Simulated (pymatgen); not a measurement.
# Reading strain from powder lines: RuAs

RuAs in the orthorhombic space group Pnma, with a = 5.731 Å, b = 3.343 Å and c = 6.369 Å (computed by DFT). Kinematic patterns for Cu Kα radiation (1.5418 Å), computed for this cell and for copies with all axes scaled by −2.0 % and +0.5 %.

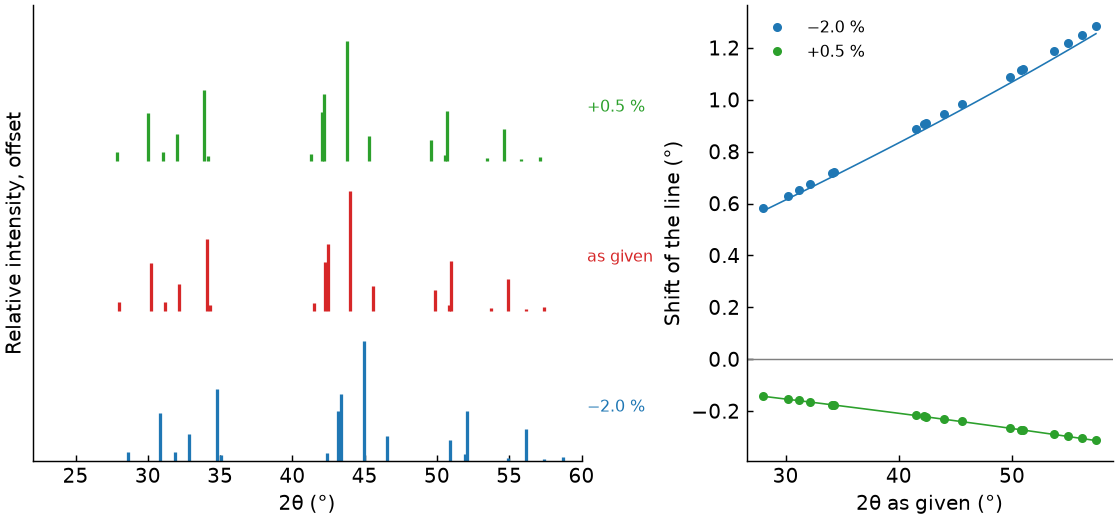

When every axis shrinks by 2.0 %, (002) at 28.02° moves by 0.58° and (311) at 57.41° by 1.28°. Differentiating Bragg's law gives Δ(2θ) = −2 tan θ · Δd/d (the curves on the right), so the same strain shifts lines at high angles most. That's why lattice constants are best taken from them.

What the underlying runs cost (pymatgen, X-ray powder pattern, AsRu): 3 runs, 1.1 to 1.2 s each, on 1 thread of Arm Neoverse V2, shared host.
